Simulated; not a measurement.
# Energy of C along a strain of the cell

System: C (P-1, 4 atoms in the cell).
Method: DFT, PBEsol, PAW with the program's default frozen-core files, scalar-relativistic, no spin polarisation.

The 5 runs differ only in the geometry, by a strain of the cell at fixed fractional positions. Against run 3, the strain is εxx = 0.01 η, εxy = η, εxz = η, εyy = 0.01 η, εyz = η and εzz = 0.01 η. The structure derives from an entry of the Crystallography Open Database.

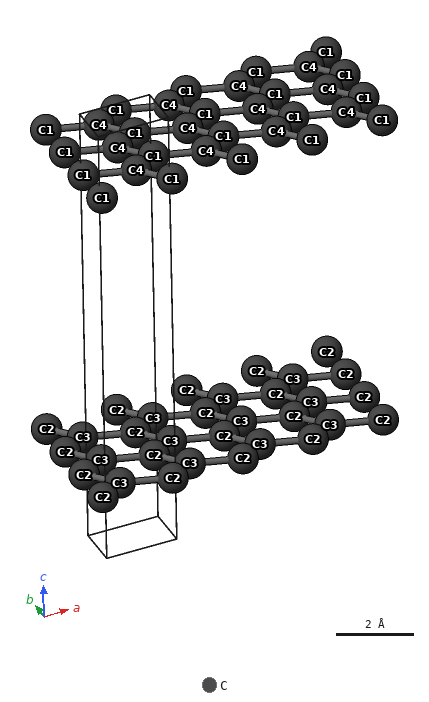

Figure 1. The structure of run 3 (ball-and-stick view of the reduced cell, repeated 4 × 3 × 1, seen slightly off an axis; atoms are numbered from 1 in the order of the input). An atom can appear more than once, as a periodic image.

**Input of run 3**
```yaml
crystal:
  lattice:
    - [1.1706987576, 0.6482405221, 11.1402993001]
    - [-1.2893001628, 0.6605405167, 11.1525992947]
    - [-0.0486485948, -1.4760310389, 11.1571014052]
  atoms:
    - { symbol: C, position: [0.05, 0.05, 0.05] }
    - { symbol: C, position: [0.95, 0.95, 0.95] }
    - { symbol: C, position: [0.283, 0.283, 0.283] }
    - { symbol: C, position: [0.717, 0.717, 0.717] }
kpoints:
  mp_grid: { grid: [15, 15, 15] }
scf:
  occupations: { method: fermi_dirac, width: 0.08 }
hamiltonian:
  xc: pbesol
  pseudopotentials: { kind: paw }
output:
  forces: true
  stress: true
  eigenvalues: true
  efg: { contact_densities: true }
```

Command:
```bash
dft run input.yaml --threads 1 --pin off --max-ram 6144MiB --backend cpu --events-out ev --progress --plain --runs-dir out
```

Run 2 differs from it as follows:
```diff
-    - [1.1706987576, 0.6482405221, 11.1402993001]
-    - [-1.2893001628, 0.6605405167, 11.1525992947]
-    - [-0.0486485948, -1.4760310389, 11.1571014052]
+    - [1.111398055, 0.5863405248, 11.1305986002]
+    - [-1.3486008654, 0.610940514, 11.1551985894]
+    - [-0.0972971896, -1.5317810389, 11.1642028104]
```

**Results, with one run withheld**

| run | strain parameter η (%) | free energy per atom, from the lowest run given (meV) | pressure (GPa) |
| --- | --- | --- | --- |
| 1 | −1.0051 | 9.88 | 0.01 |
| 2 | −0.5025 | ? | ? |
| 3 | 0.0000 | 0.00 | −0.12 |
| 4 | 1.0051 | 0.01 | −0.12 |
| 5 | 2.0102 | 10.25 | 0.02 |

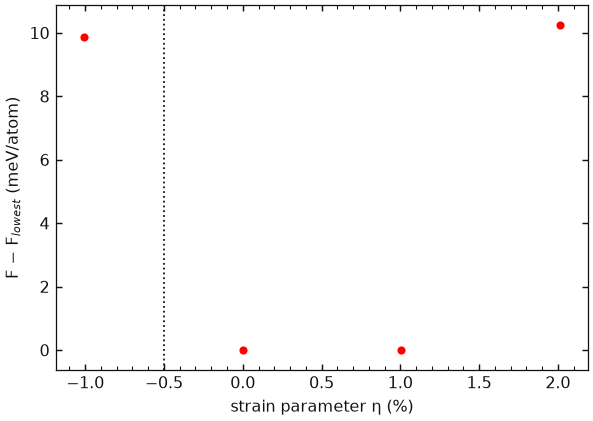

Figure 2. Free energy per atom of the runs given; the dotted line marks run 2.

Estimate the energy of run 2 from the others.

A quadratic polynomial in the coordinate, fitted to the 4 runs given, misses them by at most 0.05 meV per atom. With x = η − 0.5026, it reads F = −1.2525 + 0.11193 x + 4.9791 x² (meV per atom). At run 2 it gives 3.67 meV per atom, and the run itself gives 3.72. The fit has its minimum at η = 0.4914 %.

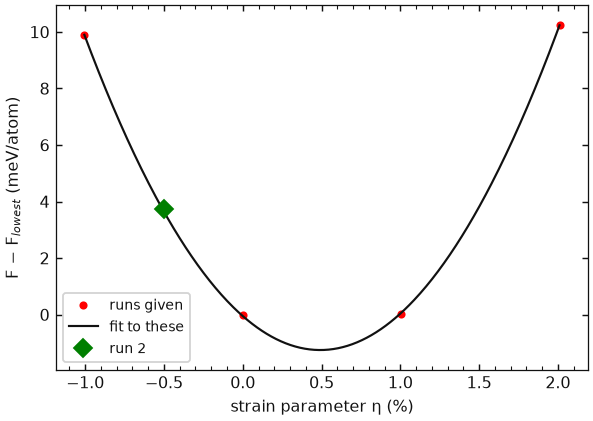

Figure 3. The fit and the withheld run.

**Output, shortened to warnings, some set-up lines, iterations and results (run 2)**
```
Basis set: ecut = 420 eV, 1107 PW (Γ), FFT grids on a1−a3, −a1+a2, a1, exchange–correlation on 36×36×150 points (8 copies of the dense FFT grid, shifted against one another)
Symmetry: 2 space group operations
k-points: 1688 of 3375
Initial density: superposition of atomic densities (neutral atoms: chi_scale 0, normalization atom), corrected by the library's trained network
[...]
SCF iter   1: F=—  HF=-986.726303 eV  |F-HF|=—  |Δ(HF+E_count)|=         —  Δρ=2.99e-3  dr2=5.20e-3  ethr=1.77e-3  ⟨swp⟩=5.8  Hψ=128965  notcnv=0
SCF iter   2: F=—  HF=-986.727921 eV  |F-HF|=—  |Δ(HF+E_count)|=   1.62e-3  Δρ=1.68e-3  dr2=2.61e-3  ethr=3.25e-5  ⟨swp⟩=2.1  Hψ=45982  notcnv=0
SCF iter   3: F=—  HF=-986.728638 eV  |F-HF|=—  |Δ(HF+E_count)|=   7.17e-4  Δρ=8.15e-4  dr2=1.19e-3  ethr=1.63e-5  ⟨swp⟩=2.7  Hψ=38523  notcnv=0
SCF iter   4: F=—  HF=-986.728305 eV  |F-HF|=—  |Δ(HF+E_count)|=   3.33e-4  Δρ=1.56e-4  dr2=1.82e-5  ethr=7.46e-6  ⟨swp⟩=2.1  Hψ=27664  notcnv=0
SCF iter   5: F=—  HF=-986.728325 eV  |F-HF|=—  |Δ(HF+E_count)|=   1.94e-5  Δρ=5.97e-5  dr2=1.72e-6  ethr=1.14e-7  ⟨swp⟩=2.0  Hψ=36436  notcnv=0
SCF iter   6: F=—  HF=-986.728343 eV  |F-HF|=—  |Δ(HF+E_count)|=   1.80e-5  Δρ=3.21e-5  dr2=5.70e-7  ethr=1.07e-8  ⟨swp⟩=2.1  Hψ=36655  notcnv=0
SCF iter   7: F=-986.728343 eV  HF=-986.728343 eV  |F-HF|=4.99e-8  |Δ(HF+E_count)|=   1.50e-7  Δρ=6.48e-6  dr2=1.27e-8  ethr=6.25e-10  ⟨swp⟩=5.7  Hψ=112389  notcnv=0
SCF 1 converged in 7 iterations: F = -986.728343 eV  dr2 = 1.27e-8
SCF converged after 7 iterations
Free energy (F): -986.728343 eV
Harris-Foulkes:  -986.728343 eV  (|F-HF|=4.99e-8)
Internal energy: -986.726437 eV  (E = F + TS)
E sigma→0 (E₀):  -986.727390 eV
Entropy (-TS):   -0.001905 eV (-0.476 meV/atom)
Fermi energy:    2.484354 eV
--- Per-component energies (eV) ---
  E_band       = -106.690104
  E_kinetic    = 363.194353
  E_local      = -2331.388218  (includes V_loc(G=0)·N_el)
  E_nonlocal   = 109.643624
  E_hartree    = 1008.089721
  E_xc         = -190.320825
  E_vxc        = -236.525634  (∫ρ·V_xc dr)
  E_paw        = -381.912364  (= ΣΔE_a)
  E_vpaw       = -27.792793  (= ΣTr[D̂ρ^β])
  E_aug_tail   = 0.000033  (compensation charges beyond the density's cutoff)
  E_ewald      = 435.882836
  E_core_change = 0.084402  (= ΣΔE_core)
  E_smearing   = -0.001905  (= −TS)
  E_closure    = -0.000000  (closes the sum)
  Σ components = -986.728343   (vs F -986.728343, Δ=0.00e0)
--- Forces (eV/Å), atoms counted from 1 ---
  atom   1  C     -0.23795189    -0.02089666     0.20160216
  atom   2  C      0.23795189     0.02089666    -0.20160216
  atom   3  C     -0.24225885    -0.02287860     0.15999093
  atom   4  C      0.24225885     0.02287860    -0.15999093
  max |Σ_I F_I| component: 0.00e0 eV/Å
--- Stress (GPa, compression-positive) ---
       -0.259703       5.401238       0.002434
        5.401239      -0.323141      -0.031734
        0.002434      -0.031734       0.371671
  P = ⅓ Tr σ = -0.0704 GPa (-0.704 kbar)
--- PAW observables at the nuclei: V_zz in 10²¹ V/m², potentials from the cell's mean, atoms counted from 1 ---
  atom   1  C  V_zz =    +2.457511   η = 0.1627   by run symmetry: allowed
            electrostatic potential = -408.075812 V   contact ρ = 859.933916 e/Å³
  atom   2  C  V_zz =    +2.457511   η = 0.1627   by run symmetry: allowed
            electrostatic potential = -408.075812 V   contact ρ = 859.933916 e/Å³
  atom   3  C  V_zz =    +2.363102   η = 0.1688   by run symmetry: allowed
            electrostatic potential = -408.095461 V   contact ρ = 859.904897 e/Å³
  atom   4  C  V_zz =    +2.363102   η = 0.1688   by run symmetry: allowed
            electrostatic potential = -408.095461 V   contact ρ = 859.904897 e/Å³
```

Run times: 5 timed runs behind this (inputs of 4 atoms) took 56 to 60 s of wall time each (median 59 s), on one thread of Arm Neoverse V2. The hosts were shared, so the times are rough. The program was a development build.
